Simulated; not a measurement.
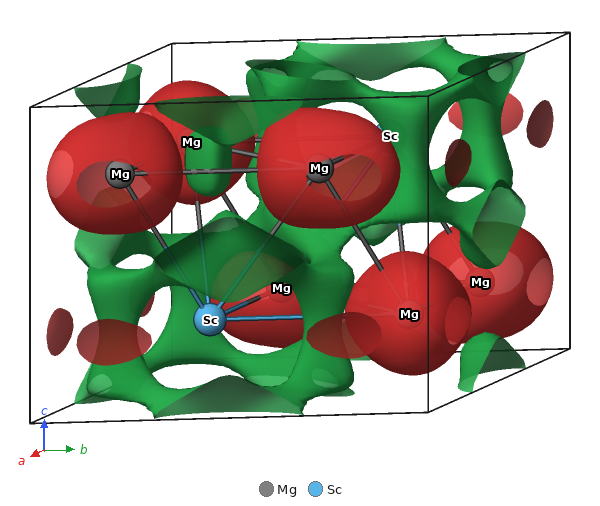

Figure. Mg$_{3}$Sc. Density of the crystal less the sum of free-atom densities: green surfaces at +0.015 and red ones at −0.015 e/Å³, in the conventional cell seen slightly off an axis (the regions close to the nuclei are left out). Cores are masked to 0.9 Å (Mg) and 1.0 Å (Sc).

Space group P6_3/mmc. The cell comes from a database of computed structures, not from a measurement.

All numbers below come from DFT PBEsol, scalar-relativistic, plane waves, PAW.

In a PAW calculation such maps are meaningful between the atoms, not at the nuclei.

Input file:

```
crystal:
  lattice:
    - [6.4063788805, 0.0, 0.0]
    - [-3.2031894402, 5.5480868567, 0.0]
    - [0.0, 0.0, 5.09164368]
  atoms:
    - { symbol: Mg, position: [0.16661427, 0.33322854, 0.25] }
    - { symbol: Mg, position: [0.16661427, 0.83338573, 0.25] }
    - { symbol: Mg, position: [0.66677146, 0.83338573, 0.25] }
    - { symbol: Mg, position: [0.33322854, 0.16661427, 0.75] }
    - { symbol: Mg, position: [0.83338573, 0.16661427, 0.75] }
    - { symbol: Mg, position: [0.83338573, 0.66677146, 0.75] }
    - { symbol: Sc, position: [0.66666667, 0.33333333, 0.25] }
    - { symbol: Sc, position: [0.33333333, 0.66666667, 0.75] }
basis:
  ecutwfc: 420
  fft_grid_basis: typed
kpoints:
  mp_grid: { grid: [6, 6, 8] }
hamiltonian:
  xc: pbesol
  pseudopotentials: { kind: paw }
scf:
  occupations: { method: gaussian, width: 0.05 }
output:
  forces: true
  stress: true
  eigenvalues: true
  bader: true
  write_density: true
  volumetric_format: npy
  elf: true
```

Command:

```sh
dft run input.yaml --threads 2 --pin off --max-ram 4096MiB --backend cpu --events-out ev --progress --plain --runs-dir out
```

The picture shows the conventional cell (a = 6.41 Å, b = 6.41 Å, c = 5.09 Å, α = 90.00°, β = 90.00°, γ = 120.00°).

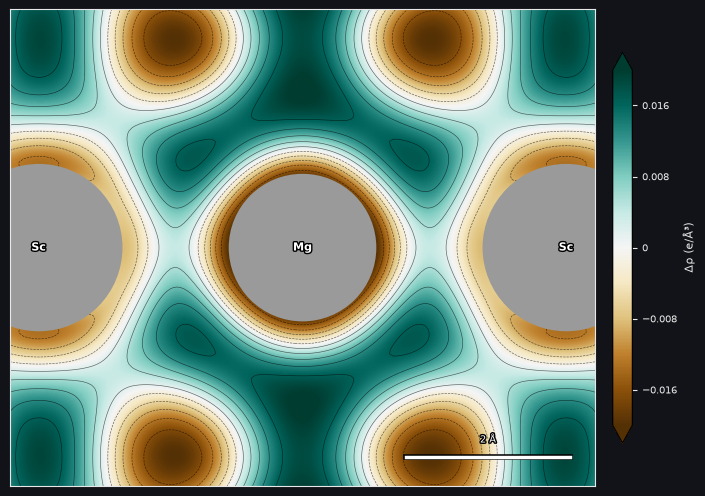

Second picture: a map on the (100) plane of the conventional cell, with grey discs over the atomic cores.

Question: What does the deformation density say about the bonding?

Answer: Mg–Mg (3.15 Å): Δρ is +0.011 e/Å³ at the midpoint (this contact isn't in the plane drawn).
Mg–Sc (3.15 Å): Δρ is about zero at the midpoint.
Over the whole cell, outside the masked cores, the largest gain, 0.02 e/Å³, lies 2.2 Å from a scandium nucleus and 2.2 Å from a magnesium one, and the largest loss lies at the edge of the masked core of Mg.
In all about 0.12 e an atom is rearranged against the free atoms.

Question: Metal or insulator at this level?

Answer: It is metallic at this level of theory.

Cost of the run: 49 s on 2 threads of Arm Neoverse N1, on a shared host, peak memory 0.56 GiB.
